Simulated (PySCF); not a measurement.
**1-Butyne, 3,3-dimethyl- (C6H10): electronic excitations at several levels of theory**

How much do the electronic excitations of 1-Butyne, 3,3-dimethyl- (C6H10) (`C#CC(C)(C)C`) depend on the level of theory, and what does each level cost?

Computed with PySCF 2.14.0, with density-fitted response routines of our own, on a single molecule in the gas phase. Atoms count from 0, in the outputs and in this text.

**What was measured.**

NIST CCCBDB Release 22 (SRD 101), experimental dipoles reports, for the gas: dipole moment 0.661 D.

How close the calculation comes is told below.

## 1. The starting structure

16 atoms, charge 0, multiplicity 1; geometry from: MMFF94s. The atoms were then displaced at random by about 0.03 Å, so the start is not that level's minimum.

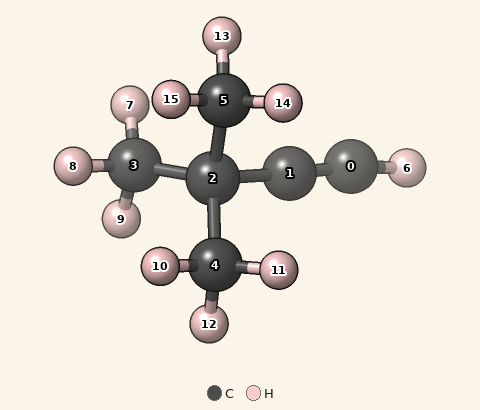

As it starts; carbon dark grey, hydrogen pink, atoms numbered; sticks join atoms by distance.

## 2. Optimising the geometry at PBE0-D3(BJ)/def2-SVP

Job settings and geometry (Å):

```
{"job": {"xc": "PBE0", "basis": "def2-SVP", "d3": "d3bj", "grid": 1, "shake": 0.03, "kind": "geom"}, "charge": 0, "multiplicity": 1}
C      0.496640     2.317860     1.045290
C      0.220560     1.293040     0.557070
C     -0.066970    -0.042000    -0.041070
C     -1.225470    -0.588870     0.524890
C     -0.102870     0.057210    -1.575250
C      1.136850    -0.957610     0.358140
H      0.639640     3.353690     1.449730
H     -1.249590    -0.667360     1.612960
H     -1.540830    -1.573840     0.183720
H     -2.179270     0.047860     0.314140
H     -0.301500    -0.909700    -1.977030
H      0.850280     0.482990    -1.948010
H     -0.993760     0.775920    -1.877080
H      1.191090    -1.061460     1.474610
H      2.094380    -0.628250    -0.009520
H      0.996480    -1.933400    -0.026160
```

Run with:

```sh
OMP_NUM_THREADS=1 python probes_run.py task.json out
```

This one command runs all jobs of the session in turn.

The log of the run:

```text
step   0  E = -234.11266554  max force = 0.124895
step   1  E = -234.13921986  max force = 0.025240
step   2  E = -234.14233726  max force = 0.004154
step   3  E = -234.14269966  max force = 0.002562
step   4  E = -234.14278202  max force = 0.001948
step   5  E = -234.14280073  max force = 0.000715
step   6  E = -234.14280649  max force = 0.000423
optimisation converged
```

Wall time 25 s (1 thread of AMD EPYC 9R45, shared host); peak memory 0.59 GiB.

Relaxation path:

```csv
step,energy from step 0 (eV),largest force component (eV/Å)
0,0.0000,6.4224
1,-0.7226,1.2979
2,-0.8074,0.2136
3,-0.8173,0.1317
4,-0.8195,0.1002
5,-0.8200,0.0368
6,-0.8202,0.0218
```

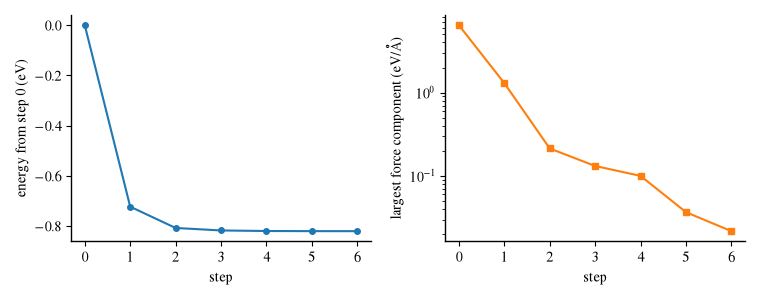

Energy and force, step by step.

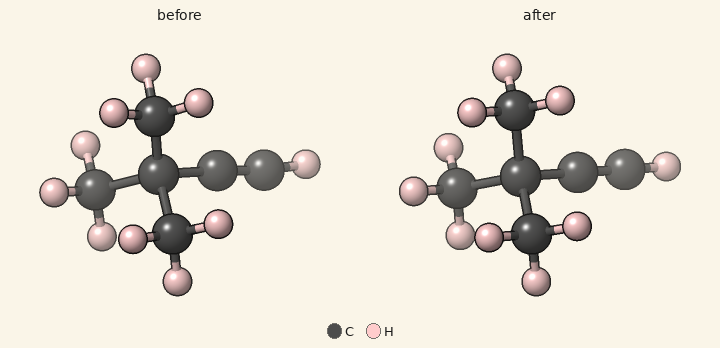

The geometry before (left) and after (right).

Close pairs (by a distance rule), those that changed most:

```csv
bond,before (Å),after (Å),change (Å)
C2–C3,1.401,1.536,+0.135
C4–H12,1.184,1.100,-0.084
C3–H9,1.166,1.100,-0.066
C0–H6,1.121,1.074,-0.047
C0–C1,1.168,1.212,+0.043
C5–H15,1.058,1.101,+0.043
C4–H10,1.066,1.102,+0.036
C2–C5,1.564,1.536,-0.029
```

The end geometry stands in the next job.

```csv
at the end point,value
point group (found at 0.08 Å tolerance),C3v
"rotational constants (GHz, main isotopes)","4.549, 2.686, 2.686"
dipole moment (D),0.67
```

## 3. Excited states and response: wB97X-D/def2-SVPD

Job settings and geometry (Å):

```
{"job": {"kind": "uv", "xc": "wB97X-D", "basis": "def2-SVPD", "ip": true}, "charge": 0, "multiplicity": 1}
C      0.494735     2.374913     1.033150
C      0.263705     1.283402     0.560363
C     -0.011042    -0.041938    -0.012239
C     -1.334155    -0.572821     0.558145
C     -0.114980     0.083515    -1.539418
C      1.135587    -0.994903     0.355323
H      0.691835     3.346030     1.447122
H     -1.284106    -0.662289     1.653324
H     -1.553529    -1.567549     0.139176
H     -2.168388     0.099293     0.308388
H     -0.321597    -0.902378    -1.985134
H      0.822871     0.467110    -1.967347
H     -0.926479     0.769469    -1.823660
H      1.230573    -1.094322     1.446687
H      2.094670    -0.627823    -0.038767
H      0.945960    -1.993627    -0.068686
```

With the program's defaults for keys left out, this is: TDDFT wB97X-D/def2-SVPD, vertical, gas phase, core orbitals frozen in the response.

The log of the run:

```text
coarse grid: 12720 points
cycle   1  E = -234.2838538678  dE =  5.915e-01  |g| = 3.087e-01  |ddm| = 1.781e+01
cycle   2  E = -234.3043010645  dE = -2.045e-02  |g| = 1.811e-01  |ddm| = 1.831e+00
cycle   3  E = -234.3120400285  dE = -7.739e-03  |g| = 3.077e-02  |ddm| = 8.408e-01
cycle   4  E = -234.3121663627  dE = -1.263e-04  |g| = 2.494e-02  |ddm| = 2.833e-01
cycle   5  E = -234.3123183828  dE = -1.520e-04  |g| = 4.067e-03  |ddm| = 7.678e-02
cycle   6  E = -234.3123223845  dE = -4.002e-06  |g| = 9.822e-04  |ddm| = 1.914e-02
final grid: 120968 points
cycle   7  E = -234.3543026413  dE = -9.435e-05  |g| = 4.089e-03  |ddm| = 6.778e-01
cycle   8  E = -234.3543048145  dE = -2.173e-06  |g| = 3.378e-03  |ddm| = 3.932e-02
cycle   9  E = -234.3543075398  dE = -2.725e-06  |g| = 8.550e-04  |ddm| = 1.230e-02
cycle  10  E = -234.3543076767  dE = -1.369e-07  |g| = 4.705e-04  |ddm| = 3.683e-03
cycle  11  E = -234.3543077328  dE = -5.604e-08  |g| = 4.834e-05  |ddm| = 1.363e-03
cycle  12  E = -234.3543077335  dE = -7.359e-10  |g| = 1.499e-05  |ddm| = 4.394e-04
converged SCF energy = -234.3543077335

Static polarisability (au): isotropic 72.132, principal 65.303 65.314 85.780

Singlet excitations
state   eV       nm        f      main configurations
  1   6.6591    186.2   0.00000   H->L+1 0.37, H-1->L+2 0.36
  2   6.9066    179.5   0.00173   H-1->L+2 0.28, H->L+1 0.28, H-1->L+1 0.11
  3   6.9069    179.5   0.00191   H->L+2 0.28, H-1->L+1 0.28, H-1->L+2 0.11
  4   7.6695    161.7   0.08169   H->L 0.78, H->L+3 0.16
  5   7.6708    161.6   0.08144   H-1->L 0.78, H-1->L+3 0.16
  6   8.6900    142.7   0.00085   H->L+3 0.66, H->L+6 0.19
  7   8.6914    142.7   0.00083   H-1->L+3 0.66, H-1->L+6 0.19
  8   9.3451    132.7   0.00097   H->L+5 0.20, H-1->L+4 0.19, H->L+6 0.13
  9   9.3465    132.7   0.00112   H->L+4 0.20, H-1->L+5 0.19, H-1->L+6 0.12
 10   9.4053    131.8   0.11245   H->L+6 0.19, H->L+2 0.10, H-1->L+5 0.09

Triplet excitations (Tamm-Dancoff, eV): 5.5071 6.0907 6.0915 6.6886
Vertical ionisation energy (delta-SCF) = 9.9025 eV
```

Run time: 30 s. Hardware: 1 thread of AMD EPYC 9R45, shared host; peak memory 0.88 GiB.

The orbitals next to the gap, with their largest atomic shares:

```
orbital      eV                      atoms
 HOMO−3  -11.65  C3 19 %, C5 19 %, C2 17 %
 HOMO−2  -11.64  C4 22 %, C2 17 %, C5 13 %
 HOMO−1   -9.55   C0 41 %, C1 38 %, C2 6 %
   HOMO   -9.55   C0 41 %, C1 38 %, C2 6 %
   LUMO    2.25  C0 14 %, C3 12 %, C4 12 %
 LUMO+1    3.00   C0 28 %, C1 21 %, C3 8 %
 LUMO+2    3.00   C0 28 %, C1 21 %, C4 9 %
```

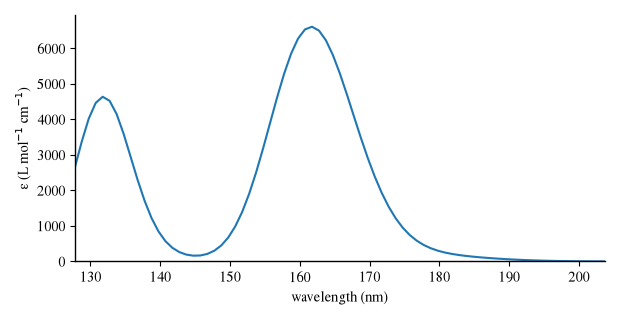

Absorption spectrum: each of the 10 states is a Gaussian band of 0.4 eV half-width at 1/e. Beyond the last state computed it falls off for lack of states.

Further results of this job:

| property | computed | measured |
| --- | --- | --- |
| dipole moment (D) | 0.71 | 0.66 |
| polarisability (Å³) | 10.69 | – |
| HOMO–LUMO gap (eV) | 11.80 | – |
| −ε(HOMO) (eV) | 9.55 | – |

Measured: gas; NIST CCCBDB Release 22 (SRD 101), experimental dipoles.

## 4. Ultraviolet spectrum: LC-wPBE/def2-SVPD

Same as in step 3 but for these lines:

```diff
@@ -1,2 +1,2 @@
-{"job": {"kind": "uv", "xc": "wB97X-D", "basis": "def2-SVPD", "ip": true}, "charge": 0, "multiplicity": 1}
+{"job": {"kind": "uv", "xc": "LC-wPBE", "basis": "def2-SVPD", "ip": true}, "charge": 0, "multiplicity": 1}
 C      0.494735     2.374913     1.033150
```

Method: TDDFT LC-wPBE/def2-SVPD, vertical, gas phase, core orbitals frozen in the response.

The log of the run:

```text
coarse grid: 12720 points
cycle   1  E = -234.2077831273  dE =  7.114e-01  |g| = 2.991e-01  |ddm| = 1.847e+01
cycle   2  E = -234.2317505178  dE = -2.397e-02  |g| = 1.526e-01  |ddm| = 1.695e+00
cycle   3  E = -234.2366955381  dE = -4.945e-03  |g| = 5.250e-02  |ddm| = 7.874e-01
cycle   4  E = -234.2372446713  dE = -5.491e-04  |g| = 2.872e-02  |ddm| = 3.634e-01
cycle   5  E = -234.2374432237  dE = -1.986e-04  |g| = 4.115e-03  |ddm| = 1.354e-01
cycle   6  E = -234.2374472045  dE = -3.981e-06  |g| = 9.385e-04  |ddm| = 2.149e-02
final grid: 120968 points
cycle   7  E = -234.2822329839  dE = -2.852e-05  |g| = 3.378e-03  |ddm| = 3.244e-01
cycle   8  E = -234.2822346321  dE = -1.648e-06  |g| = 2.565e-03  |ddm| = 6.044e-02
cycle   9  E = -234.2822361637  dE = -1.532e-06  |g| = 5.776e-04  |ddm| = 6.422e-03
cycle  10  E = -234.2822363228  dE = -1.591e-07  |g| = 2.444e-04  |ddm| = 2.664e-03
cycle  11  E = -234.2822362474  dE =  7.545e-08  |g| = 3.506e-05  |ddm| = 1.698e-03
cycle  12  E = -234.2822362478  dE = -3.899e-10  |g| = 8.982e-06  |ddm| = 2.737e-04
converged SCF energy = -234.2822362478

Static polarisability (au): isotropic 69.868, principal 63.201 63.206 83.197

Singlet excitations
state   eV       nm        f      main configurations
  1   6.6362    186.8   0.00000   H->L+5 0.19, H-1->L+4 0.19, H->L+4 0.13
  2   6.9903    177.4   0.00180   H->L+5 0.19, H-1->L+4 0.19, H-1->L+5 0.13
  3   6.9908    177.4   0.00140   H-1->L+5 0.19, H->L+4 0.19, H-1->L+4 0.13
  4   8.2046    151.1   0.08373   H->L 0.68, H->L+1 0.21
  5   8.2059    151.1   0.08354   H-1->L 0.68, H-1->L+1 0.21
  6   9.2491    134.1   0.00559   H->L+1 0.55, H->L+6 0.25
  7   9.2505    134.0   0.00553   H-1->L+1 0.55, H-1->L+6 0.25
  8   9.8979    125.3   1.17117   H->L+3 0.27, H-1->L+2 0.25, H-1->L+5 0.10
  9   9.9388    124.7   0.01366   H->L+6 0.19, H-2->L 0.18, H->L 0.11
 10   9.9412    124.7   0.01393   H-1->L+6 0.19, H-3->L 0.18, H-1->L 0.11

Triplet excitations (Tamm-Dancoff, eV): 5.2824 5.8678 5.8680 6.6826
Vertical ionisation energy (delta-SCF) = 10.0482 eV
```

Run time: 40 s. Hardware: 1 thread of AMD EPYC 9R45, shared host; peak memory 0.87 GiB.

This run: HOMO -10.46 eV, LUMO 2.37 eV; lowest singlet 6.64 eV.

## 5. Excited states and response: PBE0/6-31G*

Same as in step 4 but for these lines:

```diff
@@ -1,2 +1,2 @@
-{"job": {"kind": "uv", "xc": "LC-wPBE", "basis": "def2-SVPD", "ip": true}, "charge": 0, "multiplicity": 1}
+{"job": {"kind": "uv", "xc": "PBE0", "basis": "6-31G*"}, "charge": 0, "multiplicity": 1}
 C      0.494735     2.374913     1.033150
```

With the program's defaults for keys left out, this is: TDDFT PBE0/6-31G*, vertical, gas phase, core orbitals frozen in the response.

The log of the run:

```text
coarse grid: 12720 points
cycle   1  E = -234.2900406048  dE =  4.513e-01  |g| = 4.444e-01  |ddm| = 3.555e+00
cycle   2  E = -234.2978315551  dE = -7.791e-03  |g| = 4.149e-01  |ddm| = 8.937e-01
cycle   3  E = -234.3438497337  dE = -4.602e-02  |g| = 5.421e-02  |ddm| = 4.478e-01
cycle   4  E = -234.3441357990  dE = -2.861e-04  |g| = 4.309e-02  |ddm| = 8.397e-02
cycle   5  E = -234.3445872532  dE = -4.515e-04  |g| = 9.691e-03  |ddm| = 4.149e-02
cycle   6  E = -234.3446108563  dE = -2.360e-05  |g| = 1.158e-03  |ddm| = 1.026e-02
cycle   7  E = -234.3446111987  dE = -3.424e-07  |g| = 2.888e-04  |ddm| = 1.787e-03
final grid: 120968 points
cycle   8  E = -234.2927858283  dE = -3.476e-05  |g| = 8.060e-03  |ddm| = 4.168e-02
cycle   9  E = -234.2927786222  dE =  7.206e-06  |g| = 9.721e-03  |ddm| = 1.842e-02
cycle  10  E = -234.2928021550  dE = -2.353e-05  |g| = 2.711e-03  |ddm| = 1.160e-02
cycle  11  E = -234.2928039965  dE = -1.841e-06  |g| = 3.023e-04  |ddm| = 2.305e-03
cycle  12  E = -234.2928040177  dE = -2.123e-08  |g| = 9.300e-05  |ddm| = 5.075e-04
cycle  13  E = -234.2928040199  dE = -2.229e-09  |g| = 1.442e-05  |ddm| = 1.246e-04
cycle  14  E = -234.2928040200  dE = -4.496e-11  |g| = 4.968e-06  |ddm| = 1.646e-05
converged SCF energy = -234.2928040200

Static polarisability (au): isotropic 59.518, principal 50.651 50.656 77.245

Singlet excitations
state   eV       nm        f      main configurations
  1   6.7919    182.5   0.00000   H->L 0.35, H-1->L+1 0.35, H->L+1 0.14
  2   7.1119    174.3   0.00276   H->L+1 0.43, H-1->L 0.43
  3   7.1122    174.3   0.00244   H-1->L+1 0.43, H->L 0.43
  4   8.7620    141.5   0.00941   H->L+2 0.99
  5   8.7635    141.5   0.00936   H-1->L+2 0.99
  6   9.5781    129.4   0.00306   H->L+3 0.77, H->L+4 0.20
  7   9.5796    129.4   0.00217   H-1->L+3 0.77, H-1->L+4 0.20
  8   9.8494    125.9   0.60936   H-2->L+1 0.24, H-3->L 0.23, H->L+1 0.17
  9  10.0309    123.6   0.00000   H-2->L 0.51, H-3->L+1 0.44
 10  10.0853    122.9   0.00063   H-2->L+1 0.39, H-3->L 0.39, H->L+4 0.14

Triplet excitations (Tamm-Dancoff, eV): 5.3466 5.9472 5.9474 6.8135
```

Wall time 6.3 s (1 thread of AMD EPYC 9R45, shared host); peak memory 0.54 GiB.

In short: HOMO -7.28 eV, LUMO 1.91 eV; lowest singlet 6.79 eV.

(Continued in part 2 of 2.)
